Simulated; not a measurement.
**BN (F-43m) under uniaxial strain along [001]**

Aim: how do the optical modes of BN (F-43m) shift and split under this strain?

Method: DFT PBE, scalar-relativistic, plane waves, PAW; PAW set soft_1.

## 1. Set-up

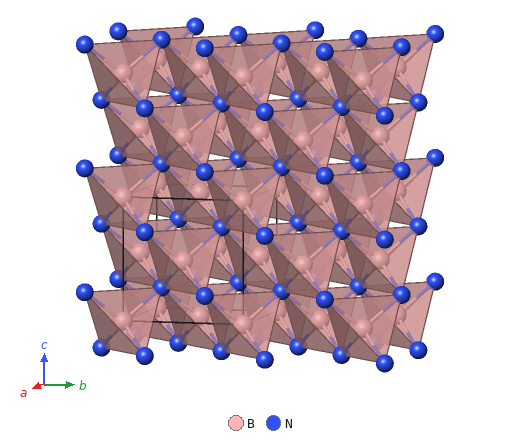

The starting structure, seen slightly off an axis (boron pink, nitrogen blue). 1×2×2 cells are drawn. This picture shows the conventional cell, with its axes. Some periodic images of atoms are drawn too.

As a file:

```
B N
1.0
     0.00000    1.81300    1.81300
     1.81300    0.00000    1.81300
     1.81300    1.81300    0.00000
B N
1 1
Direct
  0.00000 0.00000 0.00000
  0.25000 0.25000 0.25000
```

## 2. Bringing the structure to rest

The cell and atoms are relaxed, since residual forces and stress would shift the frequencies.

Input file input.yaml:

```yaml
crystal:
  lattice:
    - [0.0, 1.813001, 1.813001]
    - [1.813001, 0.0, 1.813001]
    - [1.813001, 1.813001, 0.0]
  atoms:
    - { symbol: B, position: [0.0, 0.0, 0.0] }
    - { symbol: "N", position: [0.25, 0.25, 0.25] }
kpoints:
  mp_grid: { grid: [12, 12, 12] }
hamiltonian:
  xc: pbe
  pseudopotentials: { kind: paw, paw: { folder: soft_1 } }
scf:
  occupations: { method: gaussian, width: 0.02 }
output:
  forces: true
  stress: true
  eigenvalues: true
relax:
  adjacent_minimum: "off"
  f_tol: 0.005
  max_steps: 80
  cell: { stress_tol: 0.05 }
```

Started as:

```
> dft run input.yaml --threads 4 --pin off --max-ram 10240MiB --backend cpu --events-out ev --progress --plain --runs-dir out
```

Numbers of over 12 decimals in the logs are rounded to 6 here.

The log of the run:

```text
Engine: dft, x86_64-unknown-linux-gnu
Pseudopotentials: kind: paw
Pseudopotential: B, paw, valence charge 3, recommended cutoff 420 eV (normal), soft_1/B.paw
Pseudopotential: N, paw, valence charge 5, recommended cutoff 420 eV (normal), soft_1/N.paw
Functional definition: PBE
  parameter kappa = 0.804
  parameter beta = 0.066725
  exchange = pbe_x(kappa = kappa, mu = beta*pi^2/3)
  correlation = pbe_c(beta = beta)
Crystal: 2 atoms, lattice volume = 11.919 Å³
Basis set: ecut = 420 eV, 259 PW (Γ), exchange–correlation on 36×36×36 points (8 copies of the dense FFT grid, shifted against one another)
Bands: 8, of which v1, the nominal top of the filled ones, is band 4 counted from 1 (3 counted from 0)
Symmetry: 24 space group operations
Space group: F-43m (ITA 216), of the structure as read, at distance tolerance 2.3e-5 Å
k-points: 72 of 1728 (time reversal used)
Non-local potential: B, projectors of the file, l = 0: 2, l = 1: 2, l = 2: 1
Non-local potential: N, projectors of the file, l = 0: 2, l = 1: 2, l = 2: 1
PAW form: soft (Blöchl's): semilocal exchange-correlation on the pseudo side does not see the compensation charge
PAW one-centre angular grid: B, 110 points (default); XC on 64 Gauss nodes
PAW one-centre angular grid: N, 110 points (default); XC on 64 Gauss nodes
Initial density: superposition of atomic densities (chi_scale 0.1, normalization cell, long waves kept (reshape's long-wave potential 0.00 eV rms))
Initial wavefunctions: pseudopotential atomic-orbital guess
Functional: x = pbe(κ = 0.804, μ = 0.219515), c = pbe(β = 0.066725)
SCF iter   1: F=—  HF=-542.918902 eV  |F-HF|=—  |Δ(HF+E_count)|=         —  Δρ=1.43e-1  dr2=2.00e0  ethr=3.10e-3  ⟨swp⟩=4.6  Hψ=3690  notcnv=0
preconditioner: auto → none  [insulator: Δε(μ)=5.710 eV  Ē_g=20.190 eV  σ=0.020 eV  W_gap=1.00  n_scr=0 (ndim 8)  ℏωp=30.4 eV  f_vac=0.000  D(μ)=0.00/eV (n_scr^D=0)  ε∞_Penn≈3.3]
SCF iter   2: F=—  HF=-542.334845 eV  |F-HF|=—  |Δ(HF+E_count)|=   5.84e-1  Δρ=6.39e-2  dr2=2.66e-1  ethr=3.10e-3  ⟨swp⟩=2.0  Hψ=1710  notcnv=0
SCF iter   3: F=—  HF=-542.283183 eV  |F-HF|=—  |Δ(HF+E_count)|=   5.17e-2  Δρ=2.32e-2  dr2=3.82e-2  ethr=3.10e-3  ⟨swp⟩=3.0  Hψ=1069  notcnv=0
SCF iter   4: F=—  HF=-542.279910 eV  |F-HF|=—  |Δ(HF+E_count)|=   3.27e-3  Δρ=2.95e-3  dr2=3.70e-4  ethr=4.78e-4  ⟨swp⟩=3.0  Hψ=1152  notcnv=0
SCF iter   5: F=—  HF=-542.280051 eV  |F-HF|=—  |Δ(HF+E_count)|=   1.41e-4  Δρ=2.82e-4  dr2=4.61e-6  ethr=4.62e-6  ⟨swp⟩=3.0  Hψ=1075  notcnv=0
SCF iter   6: F=—  HF=-542.280051 eV  |F-HF|=—  |Δ(HF+E_count)|=   3.86e-7  Δρ=1.93e-5  dr2=1.10e-8  ethr=1.25e-9  ⟨swp⟩=4.1  Hψ=3309  notcnv=0
SCF iter   7: F=-542.280051 eV  HF=-542.280051 eV  |F-HF|=2.40e-10  |Δ(HF+E_count)|=   2.25e-8  Δρ=2.08e-6  dr2=4.49e-10  ethr=1.37e-10  ⟨swp⟩=1.2  Hψ=1735  notcnv=0
SCF 1 converged in 7 iterations: F = -542.280051 eV  dr2 = 4.49e-10
  greatest PAW one-centre occupation: 0.788 electrons in one spin orbital (limit 2), on the N atom at site 1 (counted from 0), in its partial waves of l = 0
relax step   1: F+E_penalty+E_count = -542.28005131 eV  Δ(F+E_penalty+E_count) = +0.000e0 eV  max|allowed force component| = 4.348e-16 eV/Å  Δτ_max = 0.0000 Å  P = -0.596 GPa  Ω = 11.919 Å³  (7 SCF iters, dr2 threshold 1.00e-7 eV, accepted)
Crystal: 2 atoms, lattice volume = 11.908 Å³
Initial density: handed on by an earlier stage of this run
Initial wavefunctions: those handed on with the density
iter 1 solved again at ethr=6.53e-8 eV; its pass at ethr=3.10e-3 eV (dr2=5.22e-6 eV) is discarded
SCF iter   1: F=—  HF=-542.280123 eV  |F-HF|=—  |Δ(HF+E_count)|=         —  Δρ=2.21e-4  dr2=5.08e-6  ethr=6.53e-8  ⟨swp⟩=1.0  Hψ=3975  notcnv=0
preconditioner: auto → none  [insulator: Δε(μ)=4.459 eV  Ē_g=19.892 eV  σ=0.020 eV  W_gap=1.00  n_scr=0 (ndim 8)  ℏωp=30.4 eV  f_vac=0.000  D(μ)=0.00/eV (n_scr^D=0)  ε∞_Penn≈3.3]
SCF iter   2: F=—  HF=-542.280122 eV  |F-HF|=—  |Δ(HF+E_count)|=   4.39e-7  Δρ=8.38e-5  dr2=6.50e-7  ethr=6.35e-8  ⟨swp⟩=2.4  Hψ=863  notcnv=0
SCF iter   3: F=-542.280122 eV  HF=-542.280122 eV  |F-HF|=1.82e-8  |Δ(HF+E_count)|=   1.15e-7  Δρ=2.90e-5  dr2=9.09e-8  ethr=2.50e-9  ⟨swp⟩=5.0  Hψ=2866  notcnv=0
SCF 2 converged in 3 iterations: F = -542.280122 eV  dr2 = 9.09e-8
relax step   2: F+E_penalty+E_count = -542.28012208 eV  Δ(F+E_penalty+E_count) = -7.077e-5 eV  max|allowed force component| = 1.872e-16 eV/Å  Δτ_max = 0.0000 Å  P = -0.252 GPa  Ω = 11.908 Å³  energy of the carried Pulay correction = +4.200e-5 eV  (3 SCF iters, dr2 threshold 2.00e-7 eV, accepted)
Crystal: 2 atoms, lattice volume = 11.900 Å³
iter 1 solved again at ethr=4.75e-8 eV; its pass at ethr=3.10e-3 eV (dr2=3.80e-6 eV) is discarded
SCF iter   1: F=—  HF=-542.280159 eV  |F-HF|=—  |Δ(HF+E_count)|=         —  Δρ=1.87e-4  dr2=3.71e-6  ethr=4.75e-8  ⟨swp⟩=1.0  Hψ=3972  notcnv=0
preconditioner: auto → none  [insulator: Δε(μ)=4.459 eV  Ē_g=19.902 eV  σ=0.020 eV  W_gap=1.00  n_scr=0 (ndim 8)  ℏωp=30.4 eV  f_vac=0.000  D(μ)=0.00/eV (n_scr^D=0)  ε∞_Penn≈3.3]
SCF iter   2: F=—  HF=-542.280159 eV  |F-HF|=—  |Δ(HF+E_count)|=   1.46e-8  Δρ=7.41e-5  dr2=4.98e-7  ethr=4.64e-8  ⟨swp⟩=2.2  Hψ=869  notcnv=0
SCF iter   3: F=-542.280159 eV  HF=-542.280159 eV  |F-HF|=1.32e-8  |Δ(HF+E_count)|=   6.66e-8  Δρ=2.56e-5  dr2=7.10e-8  ethr=1.99e-9  ⟨swp⟩=5.0  Hψ=2862  notcnv=0
SCF 3 converged in 3 iterations: F = -542.280159 eV  dr2 = 7.10e-8
relax step   3: F+E_penalty+E_count = -542.28015906 eV  Δ(F+E_penalty+E_count) = -3.698e-5 eV  max|allowed force component| = 1.525e-16 eV/Å  Δτ_max = 0.0000 Å  P = +0.002 GPa  Ω = 11.900 Å³  energy of the carried Pulay correction = +7.282e-5 eV  (3 SCF iters, dr2 threshold 1.59e-7 eV, accepted)
Initial wavefunctions: pseudopotential atomic-orbital guess (no wavefunctions were taken with the density)
iter 1 solved again at ethr=5.97e-9 eV; its pass at ethr=3.10e-3 eV (dr2=4.78e-7 eV) is discarded
SCF iter   1: F=—  HF=-542.280072 eV  |F-HF|=—  |Δ(HF+E_count)|=         —  Δρ=2.91e-5  dr2=7.03e-8  ethr=5.97e-9  ⟨swp⟩=3.0  Hψ=5473  notcnv=0
preconditioner: auto → none  [insulator: Δε(μ)=4.458 eV  Ē_g=19.902 eV  σ=0.020 eV  W_gap=1.00  n_scr=0 (ndim 8)  ℏωp=30.4 eV  f_vac=0.000  D(μ)=0.00/eV (n_scr^D=0)  ε∞_Penn≈3.3]
SCF iter   2: F=—  HF=-542.280073 eV  |F-HF|=—  |Δ(HF+E_count)|=   8.71e-7  Δρ=1.45e-5  dr2=1.25e-8  ethr=8.79e-10  ⟨swp⟩=2.0  Hψ=786  notcnv=0
SCF iter   3: F=—  HF=-542.280073 eV  |F-HF|=—  |Δ(HF+E_count)|=   4.29e-9  Δρ=5.15e-6  dr2=2.63e-9  ethr=1.57e-10  ⟨swp⟩=2.0  Hψ=848  notcnv=0
SCF iter   4: F=—  HF=-542.280073 eV  |F-HF|=—  |Δ(HF+E_count)|=  2.21e-10  Δρ=7.55e-7  dr2=2.06e-11  ethr=3.28e-11  ⟨swp⟩=2.3  Hψ=882  notcnv=0
SCF iter   5: F=-542.280073 eV  HF=-542.280073 eV  |F-HF|=4.55e-13  |Δ(HF+E_count)|=  2.93e-11  Δρ=6.66e-8  dr2=1.91e-13  ethr=1.00e-12  ⟨swp⟩=5.0  Hψ=1947  notcnv=0
SCF 4 converged in 5 iterations: F = -542.280073 eV  dr2 = 1.91e-13
relax step   4: F+E_penalty+E_count = -542.28007326 eV  Δ(F+E_penalty+E_count) = +8.581e-5 eV  max|allowed force component| = 1.434e-16 eV/Å  Δτ_max = 0.0000 Å  P = -0.009 GPa  Ω = 11.900 Å³  stress off target by 8.92e-3 GPa  SCF on the basis re-selected at this cell (its energy is not comparable with the rows above)  (5 SCF iters)
basis re-selected at this cell: Δ(F+E_penalty+E_count) = +8.581e-5 eV, ΔP = -0.011 GPa vs the last step (what re-selecting the basis moved, of the pressure what is left beyond the Pulay correction that the steps carried, after the strain that the cell walked since its last selection, with what the two solves' SCF thresholds leave and, on support functions, any second-order correction that the steps lacked; it is no m [...]
SCF converged after 5 iterations
Free energy (F): -542.280073 eV
Harris-Foulkes:  -542.280073 eV  (|F-HF|=4.55e-13)
Internal energy: -542.280073 eV  (E = F + TS)
E sigma→0 (E₀):  -542.280073 eV
Fermi energy:    13.277999 eV
--- Per-component energies (eV) ---
  E_band       = 25.697233
  E_kinetic    = 183.194976
  E_local      = -159.620885  (includes V_loc(G=0)·N_el)
  E_nonlocal   = 42.146191
  E_hartree    = 49.222986
  E_xc         = -93.114797
  E_vxc        = -115.141477  (∫ρ·V_xc dr)
  E_paw        = -206.623367  (= ΣΔE_a)
  E_vpaw       = -23.328534  (= ΣTr[D̂ρ^β])
  E_aug_tail   = 0.000993  (compensation charges beyond the density's cutoff)
  E_ewald      = -357.486172
  E_smearing   = -0.000000  (= −TS)
  E_closure    = -0.000000  (closes the sum)
  Σ components = -542.280073   (vs F -542.280073, Δ=0.00e0)
--- Forces (eV/Å), atoms counted from 1 ---
  atom   1  B      0.00000000    -0.00000000    -0.00000000
  atom   2  N     -0.00000000    -0.00000000    -0.00000000
  max |Σ_I F_I| component: 3.05e-16 eV/Å
--- Stress (GPa, compression-positive) ---
       -0.008918       0.000000       0.000000
        0.000000      -0.008918       0.000000
       -0.000000       0.000000      -0.008918
  P = ⅓ Tr σ = -0.0089 GPa (-0.089 kbar)
--- Band table (eV; the first three rows and the last of 72) ---
  k-point 0: bands = ["-9.0986", "11.0489", "11.0489", "11.0489", "19.8382", "19.8382", "19.8382", "21.2486"]
  k-point 1: bands = ["-8.9304", "10.1414", "10.8699", "10.8699", "20.0322", "20.1098", "20.1098", "21.8237"]
  k-point 2: bands = ["-8.4323", "8.0532", "10.4339", "10.4339", "20.3228", "20.7414", "20.7414", "23.1684"]
  k-point 71: bands = ["-3.2542", "3.4952", "4.1428", "4.5989", "20.6211", "24.2515", "25.5071", "25.5896"]
--- Relaxed structure (3 steps of the walk, 3 accepted, 1 SCFs on fresh bases) ---
  F+E_penalty+E_count = -542.28007326 eV   max|allowed force component| = 1.434e-16 eV/Å   (the final SCF, on the basis selected at the relaxed cell)
  cell:  # Å, volume = 11.8997 Å³
    - [0, 1.812043, 1.812043]
    - [1.812043, 0, 1.812043]
    - [1.812043, 1.812043, 0]
  atoms:
    - { symbol: B, position: [0, 0, 0] }
    - { symbol: N, position: [0.25, 0.25, 0.25] }
```

Run time: 4.4 s. Hardware: 4 threads of Intel Xeon at 2.50GHz (Skylake/Cascade Lake), shared host; peak memory 0.31 GiB; 12 s of CPU time.

Little changed from the start: no atom moved by 0.005 Å and no cell edge by 0.1 %.

This step gave:

```yaml
pressure: -0.008918 GPa
gap_on_the_k_mesh: 4.458 eV
volume_per_atom: 5.950 Å³
```

In this step the volume went from 5.96 to 5.95 Å³/atom.

## 3. Tight relaxation

Phonons need small forces and stress, so the relaxation is finished with tight tolerances on 12×12×12 k points.

input.yaml, the sections that differ from step 2:

```yaml
crystal:
  lattice:
    - [0.0, 1.8120428284, 1.8120428284]
    - [1.8120428284, 0.0, 1.8120428284]
    - [1.8120428284, 1.8120428284, 0.0]
  atoms:
    - { symbol: B, position: [0.0, 0.0, 0.0] }
    - { symbol: "N", position: [0.25, 0.25, 0.25] }
scf:
  occupations: { method: fixed }
relax:
  adjacent_minimum: "off"
  f_tol: 0.001
  max_steps: 60
  cell: { stress_tol: 0.01 }
# kpoints, hamiltonian, output: as in step 2
```

The log of the run:

```text
[...]
Crystal: 2 atoms, lattice volume = 11.900 Å³
Basis set: ecut = 420 eV, 259 PW (Γ), exchange–correlation on 36×36×36 points (8 copies of the dense FFT grid, shifted against one another)
Bands: 8, of which v1, the nominal top of the filled ones, is band 4 counted from 1 (3 counted from 0)
Symmetry: 24 space group operations
[...]
k-points: 72 of 1728 (time reversal used)
[...]
P = ⅓ Tr σ = -0.0089 GPa (-0.089 kbar)
--- Band table (eV; the first three rows and the last of 72) ---
[...]
--- Relaxed structure (1 steps of the walk, 1 accepted, 1 SCFs on fresh bases) ---
[...]
cell:  # Å, volume = 11.8997 Å³
    - [0.0, 1.8120428284, 1.8120428284]
    - [1.8120428284, 0.0, 1.8120428284]
    - [1.8120428284, 1.8120428284, 0.0]
  atoms:
    - { symbol: B, position: [0.0, 0.0, 0.0] }
    - { symbol: N, position: [0.25, 0.25, 0.25] }
[key lines of the parts left out:]
SCF converged after 4 iterations
Free energy (F): -542.280073 eV
Fermi energy:    11.048871 eV
```

It took 2.3 s on 4 threads; peak memory 0.3 GiB.

Little changed from the start: no atom moved by 0.005 Å and no cell edge by 0.1 %.

This step gave:

```
pressure : -0.008915 GPa
```

The forces vanish by symmetry and the pressure is -0.009 GPa, within the tolerances set. The cell now holds 5.95 Å³/atom.

## 4. Zone-centre response at rest

The modes at rest are the reference of the series, and the response to a field gives the dielectric tensor and the Born charges.

input.yaml: that of step 3 with these lines changed.

```diff
@@ -16,9 +16,6 @@
 output:
-  forces: true
-  stress: true
   eigenvalues: true
-relax:
-  adjacent_minimum: "off"
-  f_tol: 0.001
-  max_steps: 60
-  cell: { stress_tol: 0.01 }
+phonons:
+  method: dfpt
+  dielectric: true
+  rigid_motions: translations
```

The log of the run:

```text
[...]
Crystal: 2 atoms, lattice volume = 11.900 Å³
Basis set: ecut = 420 eV, 259 PW (Γ), exchange–correlation on 36×36×36 points (8 copies of the dense FFT grid, shifted against one another)
Bands: 8, of which v1, the nominal top of the filled ones, is band 4 counted from 1 (3 counted from 0)
Symmetry: 24 space group operations
k-points: 280 of 1728 (irreducible under 4 space group operations, time reversal used)
[...]
SCF iter   1: F=—  HF=-542.921303 eV  |F-HF|=—  |Δ(HF+E_count)|=         —  Δρ=1.44e-1  dr2=2.00e0  ethr=3.10e-3  ⟨swp⟩=3.9  Hψ=12662  notcnv=0  defer=486
[...]
SCF iter   8: F=-542.280073 eV  HF=-542.280073 eV  |F-HF|=6.82e-13  |Δ(HF+E_count)|=  9.67e-11  Δρ=1.08e-7  dr2=7.57e-13  ethr=1.25e-12  ⟨swp⟩=6.5  Hψ=11438  notcnv=0
SCF 1 converged in 8 iterations: F = -542.280073 eV  dr2 = 7.57e-13
[...]
NSCF: frozen V_eff on 1 k-points
DFPT response loops at Γ: preconditioner auto → none (the input reference at scf.mixing.eps_inf says where Resta's filter doesn't serve); β = 0.50; Broyden in place of MSR1
SCF converged after 8 iterations
Free energy (F): -542.280073 eV
[...]
Internal energy: -542.280073 eV  (E = F + TS)
E sigma→0 (E₀):  -542.280073 eV
Fermi energy:    11.048870 eV
[...]
--- Band table (eV; the first three rows and the last of 280) ---
[...]
--- Phonons (Γ-DFPT): 2 representative perturbations + reference, on 280 of 1728 k-points (Σ response iterations 6) ---
  k mesh reduced under 4 symmetry operations, with k and −k counted as one. Each operation leaves every solved perturbation unchanged. A smaller set is not considered because the run solves the response to a homogeneous field
  ASR residual: 4.714e-5 → 0.000e0 eV/Å²; symmetrization residual: 4.594e-7 eV/Å²
  ASR residual per site (eV/Å²): 2.63e-7 4.71e-5
  Γ frequencies (cm⁻¹): 0.00 0.00 0.00 1025.29 1025.29 1025.29
  ε∞ (high-frequency dielectric tensor):
        4.615035     0.000000    -0.000000
       -0.000000     4.615035     0.000000
       -0.000000     0.000000     4.615035
  ε⁰ (static dielectric tensor: ions relaxed, cell fixed):
        6.976344    -0.000000     0.000000
       -0.000000     6.976344    -0.000000
        0.000000    -0.000000     6.976344
  ε⁰ − ε∞ (ionic part):
        2.361309    -0.000000     0.000000
       -0.000000     2.361309    -0.000000
        0.000000    -0.000000     2.361309
  softest optical mode at Γ: 1025.29 cm⁻¹; the repairs (sum rule, projections) moved no ω² at Γ by more than (0.99 cm⁻¹)²
  Born effective charges Z* (e; rows j = field, columns β = displacement):
    site 0:
         1.91378   -0.00000    0.00000
         0.00000    1.91378   -0.00000
         0.00000   -0.00000    1.91378
    site 1:
        -1.91378    0.00000   -0.00000
        -0.00000   -1.91378    0.00000
        -0.00000    0.00000   -1.91378
  Z* charge neutrality: 6.582e-8 e pre-enforcement
  k-mesh period / interband length: 30.8 Å / 1.30 Å = 23.62 at k = (0.0000, 0.0000, 0.0000), direct gap 8.789 eV — 14 or more, which is no proof of convergence
  optical modes at Γ without the LO–TO term, one row a degenerate level:
      ω (cm⁻¹)  modes    IR ((D/Å)²/amu)
       1025.29      3            41.5474
  optical modes at Γ + LO–TO along q̂ = [1.0000, 0.0000, 0.0000]:
      ω (cm⁻¹)  modes    IR ((D/Å)²/amu)
       1025.29      2            27.6983
       1260.59      1            13.8491
  optical modes at Γ + LO–TO along q̂ = [0.0000, 1.0000, 0.0000]:
      ω (cm⁻¹)  modes    IR ((D/Å)²/amu)
       1025.29      2            27.6983
       1260.59      1            13.8491
  optical modes at Γ + LO–TO along q̂ = [0.0000, 0.0000, 1.0000]:
      ω (cm⁻¹)  modes    IR ((D/Å)²/amu)
       1025.29      2            27.6983
       1260.59      1            13.8491
```

Wall time 9.5 s (4 threads); peak memory 0.4 GiB.

Reading the cycles: dr2 is the Hartree energy of the density residual (eV), the measure of convergence; HF is the Harris–Foulkes estimate of the energy, which meets the free energy F at convergence.

This step gave:

| Property | Result |
| --- | --- |
| sum-rule residual before enforcement | 4.71e-5 eV/Å² |
| miss of the charge sum rule | 6.58e-8 e |
| point group | -43m |
| highest optical mode at the zone centre (no LO-TO term) | 1025 cm⁻¹ |
| lowest optical zone-centre mode | 1025 cm⁻¹ |
| mean high-frequency dielectric constant | 4.615 |
| largest Born charge (third of the trace) | 1.914 e |
| mean static dielectric constant | 6.976 |
| top of the zone-centre spectrum with the field | 1261 cm⁻¹ |

Without the LO-TO term. Patterns of degenerate modes are one choice out of their space. Modes at Γ, with each element's share of the kinetic energy:

```
mode  frequency (cm⁻¹)  symmetry  B %  N %
   1               0.0  acoustic   44   56
   2               0.0  acoustic   44   56
   3               0.0  acoustic   44   56
   4            1025.3        T2   56   44
   5            1025.3        T2   56   44
   6            1025.3        T2   56   44
```

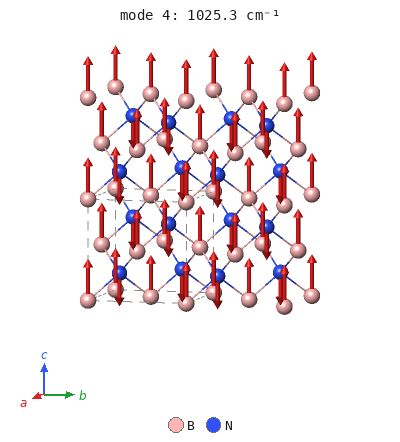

Displacement patterns of mode 4 at Γ; arrows are exaggerated. Bonds to atoms that aren't drawn are left out. 1×2×2 conventional cells are drawn. Some periodic images of atoms are drawn too.

Optical modes at the zone centre, without and with the macroscopic field of the longitudinal modes; each column is sorted by frequency, so a row need not hold one and the same mode. Modes with and without the field, by row:

```csv
rank among optical modes,no field (cm⁻¹),"q along (1, 0, 0) (cm⁻¹)"
1,1025,1025
2,1025,1025
3,1025,1261
```

Born charge (rows field, columns displacement) (e), principal values of the symmetric part by kind of site:

| atom | atoms with these values | low | middle | high | mean |
| --- | --- | --- | --- | --- | --- |
| B1 | 1 | 1.91 | 1.91 | 1.91 | 1.91 |
| N2 | 1 | -1.91 | -1.91 | -1.91 | -1.91 |

In full for N2:

```
-1.91  0.00  0.00
 0.00 -1.91  0.00
 0.00  0.00 -1.91
```

High-frequency dielectric tensor:

```
4.62 0.00 0.00
0.00 4.62 0.00
0.00 0.00 4.62
```

Static dielectric tensor (ions relaxed, fixed cell):

```
6.98 0.00 0.00
0.00 6.98 0.00
0.00 0.00 6.98
```

Transverse modes. Lines of the infrared spectrum (strongest = 100):

```csv
position (cm⁻¹),label,relative intensity
1025,T2,100
```

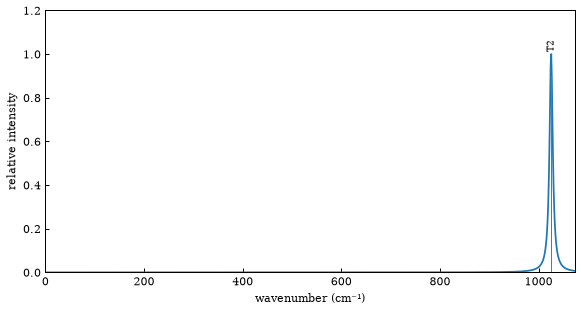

The infrared spectrum, broadened with Lorentzians of width 8 cm⁻¹; bars mark the lines.

Before it was imposed, the acoustic sum rule was missed by 4.7e-5 eV/Å² and the charge sum rule by 6.6e-8 e. Small misses are needed for a sound result but don't prove that mesh and cutoff are converged. The lowest optical mode is real, 1025 cm⁻¹.

[end of part 1 of 2]

[Logs are printed without paths, hosts, clocks, repeated set-up lines and the standing remarks that a program may print on its own settings, such as how far it seeks lower states.]

[Hosts, paths, dates, database ids (printed as entryN), source tags and the programs' standing remarks are cut or masked in the printed files.]
